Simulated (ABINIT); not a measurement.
Run report: Bi, elastic calculation (part 1 of 3)

The run: elastic calculation of Bi (2 atoms in the cell). Method and program: Kohn-Sham DFT of a periodic cell, LDA, JTH PAW LDA v2.0 sp, no spin polarisation (ABINIT 10.8.3).

The structure derives from a Materials Project entry.

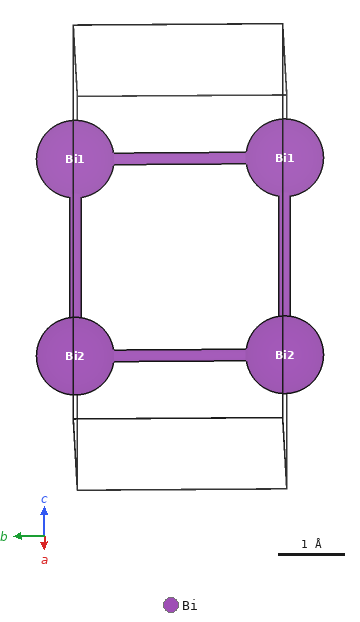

Fig. 1: The structure (ball-and-stick view of the cell of the calculation, seen at an oblique angle; atoms are numbered from 1 in the order of the input). Near neighbours in the crystal (not all of them lie inside the picture): Bi has 6 Bi at 3.20 Å.

Results in brief

| quantity | value |
| --- | --- |
| outcome | converged |
| space group (tolerance 0.01 Å) | Pm-3m (221) |
| electrons treated | 10 |
| free energy | −314.6861 eV |
| Fermi energy of the self-consistent step | −7.257 eV |
| gap on the k-point mesh | none (metallic) |
| pressure | −0.32 GPa |
| largest force (length of the vector) | under 0.001 eV/Å |
| hardware | 4 threads of Arm Neoverse V2, 24 GiB of memory available, shared host |
| wall time | 10 min (CPU time 41 min) |
| peak memory | 1.8 GiB |

Points of doubt noted for this run: k mesh coarse for metal response. Spin–orbit coupling is left out, which matters for Bi.

The input
```
# Datasets
ndtset 2

# Pseudopotentials
pp_dirpath "./"
pseudos "Bi.LDA_PW-JTH_sp.xml"

# Structure
acell 3.2021185372 3.20205099 6.4042038368 Angstrom
rprim
     0.9999805606     0.0000000000     0.0062352532
     0.0000000000     1.0000000000     0.0000000000
    -0.0062182780     0.0000000000     0.9999806663
ntypat 1
znucl 83
natom 2
typat 1 1
chkprim 0
chksymtnons 0
tolsym 1.0e-6
xred
   0.5000125600            0.0   0.7500056200
   0.4999874400            0.0   0.2499943800

# Plane-wave basis
ecut 15.0
pawecutdg 30.0
ecutsm 0.5

# k points
ngkpt 16 16 8
nshiftk 1
shiftk 0.0 0.0 0.0

# Exchange and correlation
ixc 7

# Bands and occupations
nband 13
occopt 4
tsmear 0.2 eV

# SCF cycle
nstep 80

# Output
prteig 0
prtebands 0
prtwf 0
prtden 0
prtpot 0

# Dataset 1: ground state
kptopt1 1
tolvrs1 1.0e-11
prtwf1 1
tolwfr1 1.0e-14
nbdbuf1 4
nline1 6

# Dataset 2: response at q = 0 to atomic displacements, strain
rfphon2 1
rfstrs2 3
rfatpol2 1 2
rfdir2 1 1 1
getwfk2 1
kptopt2 2
nqpt2 1
qpt2 0.0 0.0 0.0
tolvrs2 1.0e-8
```

File mrgddb.in
```
merged_DDB
Bi
2
runo_DS1_DDB
runo_DS2_DDB
```

File anaddb.abi
```
ddb_filepath "merged_DDB"
output_file "anaddb.abo"
outdata_prefix "ana"
asr 1
chneut 0
dipdip 0
dieflag 0
enunit 0
elaflag 5
instrflag 1
eivec 1
nph1l 1
qph1l 0.0 0.0 0.0 1.0
```

Command:
```bash
mpirun --bind-to none -np 4 abinit run.abi > log 2>&1
mrgddb < mrgddb.in > mrgddb.log 2>&1
anaddb anaddb.abi > anaddb.log 2>&1
```

The program's output
```
.Version 10.8.3 of ABINIT
 DATASET    1 : space group P2/m (# 10); Bravais mP (primitive monocl.)
================================================================================
 Values of the parameters that define the memory need for DATASET  1.
     intxc =       0    ionmov =       0      iscf =      17    lmnmax =       8
     lnmax =       4     mgfft =      45  mpssoang =       2    mqgrid =    3001
     natom =       2  nloc_mem =       2    nspden =       1   nspinor =       1
    nsppol =       1      nsym =       4    n1xccc =       1    ntypat =       1
    occopt =       4   xclevel =       1
       mpw =        1256          nfft =       25920          nkpt =         594
Pmy_natom=         1
 PAW method is used; the additional fine FFT grid is defined by:
   mgfftf=        60    nfftf =     54000
================================================================================
================================================================================

 DATASET    2 : space group P2/m (# 10); Bravais mP (primitive monocl.)
================================================================================
 Values of the parameters that define the memory need for DATASET  2 (RF).
     intxc =       0      iscf =       7    lmnmax =       8     lnmax =       4
     mgfft =      45  mpssoang =       2    mqgrid =    3001     natom =       2
  nloc_mem =       2    nspden =       1   nspinor =       1    nsppol =       1
      nsym =       4    n1xccc =       1    ntypat =       1    occopt =       4
   xclevel =       1
      nfft =       25920          nkpt =        1028
Pmy_natom=         1
================================================================================
================================================================================

--------------------------------------------------------------------------------
------------- Echo of variables that govern the present computation ------------
--------------------------------------------------------------------------------
 -outvars: echo values of preprocessed input variables --------
            acell      6.0511270580E+00  6.0509994123E+00  1.2102191306E+01 Bohr
              amu      2.08980370E+02
          chkprim           0
      chksymtnons           0
             ecut      1.50000000E+01 Hartree
           ecutsm      5.00000000E-01 Hartree
           getwfk1          0
           getwfk2          1
             iscf1         17
             iscf2          7
                       outvar_i_n : Printing only first  50 k-points.
              ixc           7
           jdtset        1    2
                       outvar_i_n : Printing only first  50 k-points.
           kptopt1          1
           kptopt2          2
         kptrlatt       16    0    0      0   16    0      0    0    8
          kptrlen      9.68159906E+01
            natom           2
            nband1         13
            nband2         13
           nbdbuf1          4
           nbdbuf2          2
           ndtset           2
            ngfft          24      24      45
          ngfftdg          30      30      60
             nkpt1        594
             nkpt2       1028
            nline1          6
            nline2          4
             nqpt1          0
             nqpt2          1
            nstep          80
             nsym           4
           ntypat           1
                       prtocc : prtvol=0, do not print more k-points.
                       prtocc : prtvol=0, do not print more k-points.
           occopt           4
        optdriver1          0
        optdriver2          1
        pawecutdg      3.00000000E+01 Hartree
           prtden           0
        prtebands           0
           prteig           0
            prtwf1          1
            prtwf2          0
           rfphon1          0
           rfphon2          1
           rfstrs1          0
           rfstrs2          3
            rprim      9.9998056060E-01  0.0000000000E+00  6.2352532000E-03
                       0.0000000000E+00  1.0000000000E+00  0.0000000000E+00
                      -6.2182780000E-03  0.0000000000E+00  9.9998066630E-01
          spgroup          10
           tolsym      1.00000000E-06
           tolvrs1     1.00000000E-11
           tolvrs2     1.00000000E-08
           tolwfr1     1.00000000E-14
           tolwfr2     0.00000000E+00
           tsmear      7.34986444E-03 Hartree
            typat      1  1
           useylm           1
                       outvars : Printing only first  50 k-points.
           xangst      1.5712007991E+00  0.0000000000E+00  4.8130792665E+00
                       1.5910323710E+00  0.0000000000E+00  1.6109667732E+00
            xcart      2.9691391991E+00  0.0000000000E+00  9.0954016360E+00
                       3.0066154386E+00  0.0000000000E+00  3.0442859993E+00
             xred      5.0001256000E-01  0.0000000000E+00  7.5000562000E-01
                       4.9998744000E-01  0.0000000000E+00  2.4999438000E-01
            znucl       83.00000

================================================================================

 chkinp: Checking input parameters for consistency, jdtset=   1.

 chkinp: Checking input parameters for consistency, jdtset=   2.

================================================================================
== DATASET  1 ==================================================================

--- !DatasetInfo
iteration_state: {dtset: 1, }
dimensions: {natom: 2, nkpt: 594, mband: 13, nsppol: 1, nspinor: 1, nspden: 1, mpw: 1256, }
cutoff_energies: {ecut:  15.0, pawecutdg:  30.0, }
electrons: {nelect:   1.00000000E+01, charge:   0.00000000E+00, occopt:   4.00000000E+00, tsmear:   7.34986444E-03, }
meta: {optdriver: 0, ionmov: 0, optcell: 0, iscf: 17, paral_kgb: 0, }
...

 Exchange-correlation functional for the present dataset will be:
  LDA: Perdew-Wang 92 LSD fit to Ceperley-Alder data - ixc=7
  J.P.Perdew and Y.Wang, PRB 45, 13244 (1992)

 Real(R)+Recip(G) space primitive vectors, cartesian coordinates (Bohr,Bohr^-1):
 R(1)=  6.0510094  0.0000000  0.0377303  G(1)=  0.1652553  0.0000000  0.0010276
 R(2)=  0.0000000  6.0509994  0.0000000  G(2)=  0.0000000  0.1652620  0.0000000
 R(3)= -0.0752548  0.0000000 12.1019573  G(3)= -0.0005152  0.0000000  0.0826281
 Unit cell volume ucvol=  4.4312617E+02 bohr^3
 Angles (23,13,12)=  9.00000000E+01  8.99990274E+01  9.00000000E+01 degrees

 Coarse grid specifications (used for wave-functions):

 getcut: wavevector=  0.0000  0.0000  0.0000  ngfft=  24  24  45
         ecut(hartree)=     15.000   => boxcut(ratio)=   2.08534

 Fine grid specifications (used for densities):

 getcut: wavevector=  0.0000  0.0000  0.0000  ngfft=  30  30  60
         ecut(hartree)=     30.000   => boxcut(ratio)=   2.01076

--- Pseudopotential description ------------------------------------------------
- pspini: atom type   1  psp file is ./Bi.LDA_PW-JTH_sp.xml
 Pseudopotential format is: paw10
 basis_size (lnmax)=  4 (lmn_size=  8), orbitals=   0   0   1   1
 Spheres core radius: rc_sph= 2.90574018
 Shapefunction is SIN type: shapef(r)=[sin(pi*r/rshp)/(pi*r/rshp)]**2
 Radius for shape functions =  2.20555141
 Compensation charge density is not taken into account in XC energy/potential

   2.15023414E+03                                ecore*ucvol(ha*bohr**3)
--------------------------------------------------------------------------------

================================================================================

--- !BeginCycle
iteration_state: {dtset: 1, }
solver: {iscf: 17, nstep: 80, nline: 6, wfoptalg: 10, }
tolerances: {tolwfr: 1.00E-14, tolvrs: 1.00E-11, }
...

     iter   Etot(hartree)      deltaE(h)  residm     nres2
 ETOT  1  -11.447803319641    -1.145E+01 1.245E-01 2.615E-01
 ETOT  2  -11.565212009264    -1.174E-01 5.876E-06 2.279E-02
 ETOT  3  -11.564594373255     6.176E-04 2.327E-06 5.841E-03
 ETOT  4  -11.564510256803     8.412E-05 2.367E-06 4.543E-05
 ETOT  5  -11.564502188649     8.068E-06 1.719E-08 1.207E-05
 ETOT  6  -11.564502035414     1.532E-07 4.633E-10 2.301E-06
 ETOT  7  -11.564502036131    -7.167E-10 1.576E-12 3.983E-07
 ETOT  8  -11.564502025593     1.054E-08 6.292E-11 1.078E-08
 ETOT  9  -11.564502025634    -4.116E-11 4.559E-13 1.384E-10
 ETOT 10  -11.564502025626     7.654E-12 3.142E-14 2.599E-11
 ETOT 11  -11.564502025626     6.288E-13 9.994E-15 1.180E-13

 At SCF step   11  max residual=  9.99E-15 < tolwfr=  1.00E-14 AND nres2   =  1.18E-13 < tolvrs=  1.00E-11 =>converged.

 Cartesian components of stress tensor (hartree/bohr^3)
  sigma(1 1)=  1.10638138E-05  sigma(3 2)=  0.00000000E+00
  sigma(2 2)=  1.09827480E-05  sigma(3 1)=  4.77491155E-09
  sigma(3 3)=  1.10439979E-05  sigma(2 1)=  0.00000000E+00

--- !ResultsGS
iteration_state: {dtset: 1, }
comment   : Summary of ground state results
lattice_vectors:
- [  6.0510094,   0.0000000,   0.0377303, ]
- [  0.0000000,   6.0509994,   0.0000000, ]
- [ -0.0752548,   0.0000000,  12.1019573, ]
lattice_lengths: [   6.05113,    6.05100,   12.10219, ]
lattice_angles: [ 90.000,  89.999,  90.000, ] # degrees, (23, 13, 12)
lattice_volume:   4.4312617E+02
convergence: {deltae:  6.288E-13, res2:  1.180E-13, residm:  9.994E-15, diffor: null, }
etotal    :  -1.15645020E+01
entropy   :   0.00000000E+00
fermie    :  -2.66701963E-01
cartesian_stress_tensor: # hartree/bohr^3
- [  1.10638138E-05,   0.00000000E+00,   4.77491155E-09, ]
- [  0.00000000E+00,   1.09827480E-05,   0.00000000E+00, ]
- [  4.77491155E-09,   0.00000000E+00,   1.10439979E-05, ]
pressure_GPa:  -3.2452E-01
xred      :
- [  5.0001E-01,   0.0000E+00,   7.5001E-01, Bi]
- [  4.9999E-01,   0.0000E+00,   2.4999E-01, Bi]
cartesian_forces: # hartree/bohr
- [  2.29291287E-08,  -0.00000000E+00,  -3.67272757E-06, ]
- [ -2.29291287E-08,  -0.00000000E+00,   3.67272757E-06, ]
force_length_stats: {min:   3.67279914E-06, max:   3.67279914E-06, mean:   3.67279914E-06, }
...

 Integrated electronic density in atomic spheres:
 ------------------------------------------------
 Atom  Sphere_radius  Integrated_density
    1        2.90574          3.55679575
    2        2.90574          3.55679575

================================================================================

 ----iterations are completed or convergence reached----

 Mean square residual over all n,k,spin=   45.645E-16; max=  99.944E-16
 reduced coordinates (array xred) for    2 atoms
       0.500012560000      0.000000000000      0.750005620000
       0.499987440000      0.000000000000      0.249994380000
 rms dE/dt=  2.5663E-05; max dE/dt=  4.4449E-05; dE/dt below (all hartree)
    1      -0.000000000171      0.000000000000      0.000044448918
    2       0.000000000171      0.000000000000     -0.000044448918

 cartesian coordinates (angstrom) at end:
    1      1.57120079912011     0.00000000000000     4.81307926651406
    2      1.59103237099091     0.00000000000000     1.61096677318608

 cartesian forces (hartree/bohr) at end:
    1      0.00000002292913    -0.00000000000000    -0.00000367272757
    2     -0.00000002292913    -0.00000000000000     0.00000367272757
 frms,max,avg= 2.1204916E-06 3.6727276E-06   0.000E+00  0.000E+00  0.000E+00 h/b

 cartesian forces (eV/Angstrom) at end:
    1      0.00000117906320    -0.00000000000000    -0.00018885924512
    2     -0.00000117906320    -0.00000000000000     0.00018885924512
 frms,max,avg= 1.0904006E-04 1.8885925E-04   0.000E+00  0.000E+00  0.000E+00 e/A
 length scales=  6.051127058000  6.050999412292 12.102191306040 bohr
              =  3.202118537200  3.202050990000  6.404203836800 angstroms
 Fermi (or HOMO) energy (hartree) =  -0.26670   Average Vxc (hartree)=  -0.35754
 Eigenvalues (hartree) for nkpt= 594  k points:
 kpt#   1, nband= 13, wtk=  0.00049, kpt=  0.0000  0.0000  0.0000 (reduced coord)
  -0.76149   -0.68965   -0.45835   -0.13781   -0.13781   -0.13779   -0.06603   -0.06601
  -0.02369    0.03950    0.03951    0.11910    0.13880
      occupation numbers for kpt#   1
   2.00000    2.00000    2.00000    0.00000    0.00000    0.00000    0.00000    0.00000
   0.00000    0.00000    0.00000    0.00000    0.00000
 prteigrs : prtvol=0 or 1, do not print more k-points.

--- !EnergyTerms
iteration_state     : {dtset: 1, }
comment             : Components of total free energy in Hartree
kinetic             :  3.77329259619718E+00
hartree             :  3.94869255042119E-01
xc                  : -8.42994129794462E+00
Ewald energy        : -1.17222887149765E+01
psp_core            :  4.85241968906788E+00
local_psp           :  3.94384600218498E-01
PAW spherical_terms : -8.27265356121545E-01
internal            : -1.15645292285170E+01
'-kT*entropy'       :  2.61808333563659E-05
total_energy        : -1.15645030476837E+01
total_energy_eV     : -3.14686159173344E+02
...
```
